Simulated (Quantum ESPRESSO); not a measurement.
# Easy axis of CrB2 with Quantum ESPRESSO

Aim: the energy of CrB2 with its moments along several crystal axes.

Calculated with Quantum ESPRESSO 7.5; PBE; plane waves with PseudoDojo 0.4.1 SR PBE standard potentials, then spin–orbit coupling on the fully relativistic files of the same set.

## Step 1: The starting structure

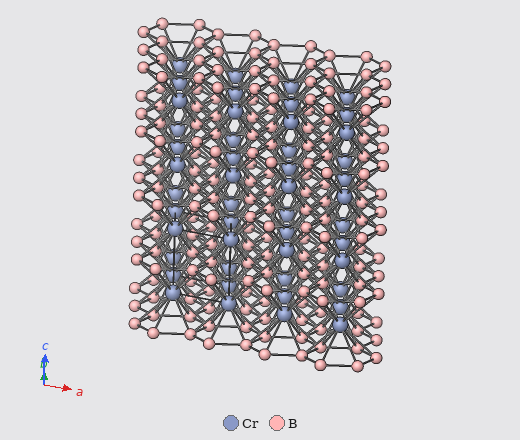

Start, viewed slightly off an axis; chromium light blue, boron pink. 3×2×3 cells are drawn. Some periodic images of atoms are drawn too.

The cell comes from the Crystallography Open Database.

## Step 2: Collinear run on scalar-relativistic files

Contents of pw.in:

```
&CONTROL
  calculation = 'scf'
  prefix = 'pwscf'
  outdir = './tmp'
  pseudo_dir = './pseudo'
  disk_io = 'low'
/
&SYSTEM
  ibrav = 0
  celldm(1) = 8
  nat = 3
  ntyp = 2
  ecutwfc = 70
  nbnd = 18
  occupations = 'smearing'
  smearing = 'fd'
  degauss = 0.00367493
  nspin = 2
  starting_magnetization(1) = 0.1786
  starting_magnetization(2) = 0
/
&ELECTRONS
  conv_thr = 6d-11
  electron_maxstep = 150
  mixing_beta = 0.3
/
ATOMIC_SPECIES
Cr     51.9961 Cr.upf
B      10.8100 B.upf
CELL_PARAMETERS alat
   0.7015608237673    0.0000000000000    0.0000000000000
  -0.3507804118837    0.6075694956730    0.0000000000000
   0.0000000000000    0.0000000000000    0.7251824003251
ATOMIC_POSITIONS crystal
Cr      0.0000000000    0.0000000000    0.0000000000
B       0.3333333333    0.6666666667    0.5000000000
B       0.6666666667    0.3333333333    0.5000000000
K_POINTS automatic
10 10 10 0 0 0
```

Launch:

```console
$ OMP_NUM_THREADS=1 mpirun -n 2 pw.x -nk 2 -in pw.in > pw.out
```

Output:

```text
Program PWSCF v.7.5 starts

     Message from routine setup:
     using ibrav=0 with symmetry is DISCOURAGED, use correct ibrav instead

     K-points division:     npool     =       2
     Subspace diagonalization in iterative solution of the eigenvalue problem:

     G-vector sticks info
     --------------------
     sticks:   dense  smooth     PW     G-vecs:    dense   smooth      PW
     Sum         595     595    187                12505    12505    2111

     Using Slab Decomposition

     bravais-lattice index     =            0
     lattice parameter (alat)  =       8.0000  a.u.
     unit-cell volume          =     158.2627 (a.u.)^3
     number of atoms/cell      =            3
     number of atomic types    =            2
     number of electrons       =        20.00
     number of Kohn-Sham states=           18
     kinetic-energy cutoff     =      70.0000  Ry
     charge density cutoff     =     280.0000  Ry
     scf convergence threshold =      6.0E-11
     mixing beta               =       0.3000
     number of iterations used =            8  plain     mixing
     Exchange-correlation= PBE
                           (   1   4   3   4   0   0   0)

     celldm(1)=   8.000000  celldm(2)=   0.000000  celldm(3)=   0.000000
     celldm(4)=   0.000000  celldm(5)=   0.000000  celldm(6)=   0.000000

     crystal axes: (cart. coord. in units of alat)
               a(1) = (   0.701561   0.000000   0.000000 )
               a(2) = (  -0.350780   0.607569   0.000000 )
               a(3) = (   0.000000   0.000000   0.725182 )

     reciprocal axes: (cart. coord. in units 2 pi/alat)
               b(1) = (  1.425393  0.822951 -0.000000 )
               b(2) = (  0.000000  1.645902  0.000000 )
               b(3) = (  0.000000 -0.000000  1.378963 )

     PseudoPot. # 1 for Cr read from file:
     Cr.upf
     Pseudo is Norm-conserving + core correction, Zval = 14.0
     Generated using ONCVPSP code by D. R. Hamann
     Using radial grid of 1638 points,  6 beta functions with:
                l(1) =   0
                l(2) =   0
                l(3) =   1
                l(4) =   1
                l(5) =   2
                l(6) =   2

     PseudoPot. # 2 for B  read from file:
     B.upf
     Pseudo is Norm-conserving + core correction, Zval =  3.0
     Generated using ONCVPSP code by D. R. Hamann
     Using radial grid of 1534 points,  4 beta functions with:
                l(1) =   0
                l(2) =   0
                l(3) =   1
                l(4) =   1

     atomic species   valence    mass     pseudopotential
     Cr               14.00    51.99610     Cr( 1.00)
     B                 3.00    10.81000     B ( 1.00)

     Starting magnetic structure
     atomic species   magnetization
     Cr              0.179
     B               0.000

     24 Sym. Ops., with inversion, found

   Cartesian axes

     site n.     atom                  positions (alat units)
         1        Cr     tau(   1) = (   0.0000000   0.0000000   0.0000000  )
         2        B      tau(   2) = (  -0.0000000   0.4050463   0.3625912  )
         3        B      tau(   3) = (   0.3507804   0.2025232   0.3625912  )

     number of k points=    84  Fermi-Dirac smearing, width (Ry)=  0.0037
                       cart. coord. in units 2pi/alat
        k(    1) = (   0.0000000   0.0000000   0.0000000), wk =   0.0010000
        k(    2) = (   0.0000000   0.0000000   0.1378963), wk =   0.0020000
        k(    3) = (   0.0000000   0.0000000   0.2757927), wk =   0.0020000
        k(    4) = (   0.0000000   0.0000000   0.4136890), wk =   0.0020000
        k(    5) = (   0.0000000   0.0000000   0.5515854), wk =   0.0020000
        [... 79 further k-points ...]

     Dense  grid:    12505 G-vectors     FFT dimensions: (  30,  30,  32)

     Generating pointlists ...
     new r_m :   0.2242 (alat units)  1.7940 (a.u.) for type    1
     new r_m :   0.1671 (alat units)  1.3367 (a.u.) for type    2

     Initial potential from superposition of free atoms

     starting charge      19.9981, renormalised to      20.0000
     Starting wfcs are   18 randomized atomic wfcs

     Self-consistent Calculation

     iteration #  1     ecut=    70.00 Ry     beta= 0.30
     Davidson diagonalization with overlap
     ethr =  1.00E-02,  avg # of iterations =  4.1

     total energy              =    -189.18198970 Ry
     estimated scf accuracy    <       2.38999715 Ry

     total magnetization       =     1.04 Bohr mag/cell
     absolute magnetization    =     1.10 Bohr mag/cell

     iteration #  2     ecut=    70.00 Ry     beta= 0.30
     Davidson diagonalization with overlap
     ethr =  1.00E-02,  avg # of iterations =  1.9

     total energy              =    -189.69926178 Ry
     estimated scf accuracy    <       0.80970449 Ry

     total magnetization       =     1.79 Bohr mag/cell
     absolute magnetization    =     2.10 Bohr mag/cell

     iteration #  3     ecut=    70.00 Ry     beta= 0.30
     Davidson diagonalization with overlap
     ethr =  4.05E-03,  avg # of iterations =  1.1

     total energy              =    -189.82921187 Ry
     estimated scf accuracy    <       0.02112377 Ry

     total magnetization       =     1.71 Bohr mag/cell
     absolute magnetization    =     1.85 Bohr mag/cell

     [... further iterations left out ...]

     iteration # 15     ecut=    70.00 Ry     beta= 0.30
     Davidson diagonalization with overlap
     ethr =  3.64E-11,  avg # of iterations =  2.0

     total energy              =    -189.83503094 Ry
     estimated scf accuracy    <          5.3E-09 Ry

     total magnetization       =     1.51 Bohr mag/cell
     absolute magnetization    =     1.65 Bohr mag/cell

     iteration # 16     ecut=    70.00 Ry     beta= 0.30
     Davidson diagonalization with overlap
     ethr =  2.63E-11,  avg # of iterations =  2.0

     total energy              =    -189.83503096 Ry
     estimated scf accuracy    <          1.7E-10 Ry

     total magnetization       =     1.51 Bohr mag/cell
     absolute magnetization    =     1.66 Bohr mag/cell

     iteration # 17     ecut=    70.00 Ry     beta= 0.30
     Davidson diagonalization with overlap
     ethr =  8.48E-13,  avg # of iterations =  2.4

     total energy              =    -189.83503096 Ry
     estimated scf accuracy    <          6.9E-11 Ry

     total magnetization       =     1.51 Bohr mag/cell
     absolute magnetization    =     1.66 Bohr mag/cell

     iteration # 18     ecut=    70.00 Ry     beta= 0.30
     Davidson diagonalization with overlap
     ethr =  3.45E-13,  avg # of iterations =  1.5

     Magnetic moment per site  (integrated on atomic sphere of radius R)
     atom   1 (R=0.224)  charge= 11.8009  magn=  1.4474
     atom   2 (R=0.167)  charge=  1.3372  magn= -0.0214
     atom   3 (R=0.167)  charge=  1.3372  magn= -0.0214

     End of self-consistent calculation

     Number of k-points >= 100: set verbosity='high' to print the bands.

     the Fermi energy is    16.5435 ev

!    total energy              =    -189.83503096 Ry
     estimated scf accuracy    <          1.2E-11 Ry
     smearing contrib. (-TS)   =      -0.00133357 Ry
     internal energy E=F+TS    =    -189.83369738 Ry

     The total energy is F=E-TS. E is the sum of the following terms:
     one-electron contribution =     -66.77964408 Ry
     hartree contribution      =      44.80419032 Ry
     xc contribution           =     -31.49225964 Ry
     ewald contribution        =    -136.36598398 Ry

     total magnetization       =     1.51 Bohr mag/cell
     absolute magnetization    =     1.66 Bohr mag/cell

     convergence has been achieved in  18 iterations

=------------------------------------------------------------------------------=
   JOB DONE.
=------------------------------------------------------------------------------=
```

Elapsed: 51 s, on 2 MPI ranks of Arm Neoverse V1, shared host; peak memory 0.19 GiB; 1.7 min of CPU time.

Spin moment in the atom's sphere by atom:

| atom | spin moment in the atom's sphere (μB) |
| --- | --- |
| Cr1 | 1.45 |
| B2 | -0.02 |
| B3 | -0.02 |

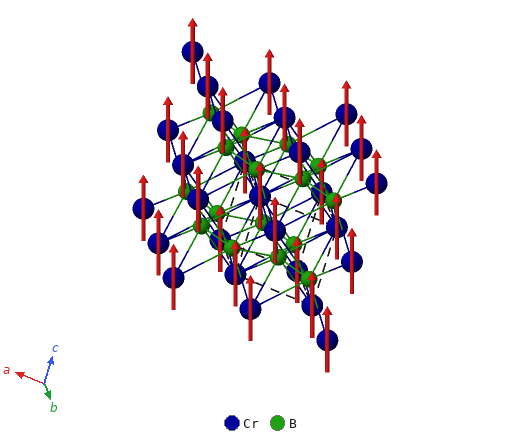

Spin moment in the atom's sphere as arrows, the longest 1.45 μB. Up and down stand for the sign. Arrows give size and sign along the axis of quantisation, drawn up and down the page. 2×2×2 cells are drawn. Some periodic images of atoms are drawn too.

Read from the output:

```
smearing term TS       : 0.01814 eV
magnetization          : 1.507 μB
absolute magnetization : 1.655 μB
final state            : ferromagnetic
```

## Step 3: One pass along [001] on 13×13×13

Each pass runs in a folder of its own that holds a copy of a collinear save from that input. The collinear spin density is turned to the axis, and its potential is diagonalised once with spin–orbit coupling on fully relativistic PseudoDojo files; the sums over occupied states, with the smearing term, are then compared.

Contents of pass.in:

```
&CONTROL
  calculation = 'nscf'
  prefix = 'pwscf'
  outdir = './tmp'
  pseudo_dir = './pseudo_fr'
  disk_io = 'low'
/
&SYSTEM
  ibrav = 0
  celldm(1) = 8
  nat = 3
  ntyp = 2
  ecutwfc = 70
  nbnd = 34
  occupations = 'smearing'
  smearing = 'fd'
  degauss = 0.00367493
  noncolin = .true.
  lspinorb = .true.
  lforcet = .true.
  starting_magnetization(1) = 0.1786
  angle1(1) = 0
  angle2(1) = 0
  starting_magnetization(2) = 0
  angle1(2) = 0
  angle2(2) = 0
/
&ELECTRONS
  conv_thr = 6d-11
  electron_maxstep = 150
  mixing_beta = 0.3
  startingpot = 'file'
  startingwfc = 'random'
  diago_thr_init = 1d-09
  diago_full_acc = .true.
/
ATOMIC_SPECIES
Cr     51.9961 Cr.upf
B      10.8100 B.upf
CELL_PARAMETERS alat
   0.7015608237673    0.0000000000000    0.0000000000000
  -0.3507804118837    0.6075694956730    0.0000000000000
   0.0000000000000    0.0000000000000    0.7251824003251
ATOMIC_POSITIONS crystal
Cr      0.0000000000    0.0000000000    0.0000000000
B       0.3333333333    0.6666666667    0.5000000000
B       0.6666666667    0.3333333333    0.5000000000
K_POINTS automatic
13 13 13 0 0 0
```

Launch:

```console
$ OMP_NUM_THREADS=1 mpirun -n 2 pw.x -nk 2 -in pass.in > pass.out
```

Output:

```text
[banner, memory and clock lines left out]
Program PWSCF v.7.5 starts

     Fixed quantization axis for GGA:     0.000000    0.000000    1.000000
     Message from routine setup:
     using ibrav=0 with symmetry is DISCOURAGED, use correct ibrav instead

     bravais-lattice index     =            0
     lattice parameter (alat)  =       8.0000  a.u.
     unit-cell volume          =     158.2627 (a.u.)^3
     number of atoms/cell      =            3
     number of atomic types    =            2
     number of electrons       =        20.00
     number of Kohn-Sham states=           34
     kinetic-energy cutoff     =      70.0000  Ry
     charge density cutoff     =     280.0000  Ry
     Exchange-correlation= PBE
                           (   1   4   3   4   0   0   0)
     Noncollinear calculation with spin-orbit

     [... lines left out ...]
     PseudoPot. # 1 for Cr read from file:
     Cr.upf
     Pseudo is Norm-conserving + core correction, Zval = 14.0

     PseudoPot. # 2 for B  read from file:
     B.upf
     Pseudo is Norm-conserving + core correction, Zval =  3.0

     atomic species   valence    mass     pseudopotential
     Cr               14.00    51.99610     Cr( 1.00)
     B                 3.00    10.81000     B ( 1.00)

     24 Sym. Ops., with inversion, found

   Cartesian axes

     site n.     atom                  positions (alat units)
         1        Cr     tau(   1) = (   0.0000000   0.0000000   0.0000000  )
         2        B      tau(   2) = (  -0.0000000   0.4050463   0.3625912  )
         3        B      tau(   3) = (   0.3507804   0.2025232   0.3625912  )

     number of k points=   147  Fermi-Dirac smearing, width (Ry)=  0.0037

     Number of k-points >= 100: set verbosity='high' to print them.

     Dense  grid:    12505 G-vectors     FFT dimensions: (  30,  30,  32)

     Generating pointlists ...
     new r_m :   0.2242 (alat units)  1.7940 (a.u.) for type    1
     new r_m :   0.1671 (alat units)  1.3367 (a.u.) for type    2
     Message from routine read_rhog:
     some spin components not found

 -----------
Spin angles Theta, Phi (degree) =   0.0000  0.0000
 -----------

     The potential is recalculated from file :
     [... lines left out ...]
     Starting wfcs are random

     Band Structure Calculation
     Davidson diagonalization with overlap

     ethr =  1.00E-09,  avg # of iterations = 41.4

     End of band structure calculation

     Number of k-points >= 100: set verbosity='high' to print the bands.

     the Fermi energy is    16.5539 ev
     (compare with:    16.5435 eV, computed in scf)
```

Run time: 2.3 min. Hardware: 2 MPI ranks; peak memory 0.35 GiB.

## Step 4: One pass along [100] on 13×13×13

Edit pass.in of step 3 so:

```diff
@@ -21,6 +21,6 @@
   starting_magnetization(1) = 0.1786
-  angle1(1) = 0
+  angle1(1) = 90
   angle2(1) = 0
   starting_magnetization(2) = 0
-  angle1(2) = 0
+  angle1(2) = 90
   angle2(2) = 0
```

Output:

```text
     [... lines left out ...]
Program PWSCF v.7.5 starts
     [... lines left out ...]
     number of atoms/cell      =            3
     [... lines left out ...]
     number of electrons       =        20.00
     number of Kohn-Sham states=           34
     kinetic-energy cutoff     =      70.0000  Ry
     charge density cutoff     =     280.0000  Ry
     [... lines left out ...]
     Noncollinear calculation with spin-orbit
     [... lines left out ...]
      8 Sym. Ops., with inversion, found
     [... lines left out ...]
     number of k points=   343  Fermi-Dirac smearing, width (Ry)=  0.0037
     [... lines left out ...]
Spin angles Theta, Phi (degree) =  90.0000  0.0000
     [... lines left out ...]
     the Fermi energy is    16.5542 ev
     (compare with:    16.5435 eV, computed in scf)
```

It took 5.2 min on 2 MPI ranks; peak memory 0.67 GiB; 10 min of CPU time.

## Step 5: The smearing term

The sum of energies times occupations is what pw.x prints as eband (for fewer than 100 k points). With Fermi–Dirac smearing the quantity to compare holds −TS as well, computed here from the energies and weights in the run's XML file (meV a cell, from the first axis, mesh 13×13×13):

| axis | plain sum | −TS | free energy |
| --- | --- | --- | --- |
| [001] | 0.0000 | 0.0000 | 0.0000 |
| [100] | 0.2183 | -0.0685 | 0.1498 |

## Step 6: Anisotropy

A pass yields neither state nor moment: for the force theorem these columns are the collinear run's. Anisotropy, by row:

| way | mesh | axis | state | energy less the first axis' (meV a primitive cell) | largest spin moment (μB) | CPU time (s) |
| --- | --- | --- | --- | --- | --- | --- |
| force theorem | 13x13x13 | [001] | ferromagnetic | 0 | 1.447 | 262.2 |
| force theorem | 13x13x13 | [100] | ferromagnetic | 0.1498 | 1.447 | 604.7 |

## Step 7: Summary of results

| Property | Result |
| --- | --- |
| state | ferromagnetic |
| largest spin moment | 1.45 μB |
| easy axis of those tried, on this mesh | not resolved |
| energy along [100] less [001] (force theorem) | 0.150 meV a primitive cell, 1.0 MJ/m³ |

On 13×13×13, leaving out the smearing term would shift a difference by 0.068 meV, against 0.15 meV for the largest. Differences this small usually change with the mesh, so the easy axis is taken as not resolved. One mesh cannot show that the size is converged, and with itinerant moments even the sign can change with the mesh. Shape anisotropy is not included. The moments were started parallel in the primitive cell; if the crystal orders otherwise, its anisotropy is another. The cutoff lies under the 94 Ry that these files are usually run at.

[Logs and program files are shortened in this print: banners, set-up blocks, solver, clock and traceback lines can be left out without a mark of their own.]

[Logs are printed without paths, hosts, clocks, repeated set-up lines and the standing remarks that a program may print on its own settings, such as how far it seeks lower states.]

[Hosts, paths, dates, database ids (printed as entryN), source tags and the programs' standing remarks are cut or masked in the printed files.]

[Where a cell is said to come from a database of computed structures, the database is the Materials Project.]
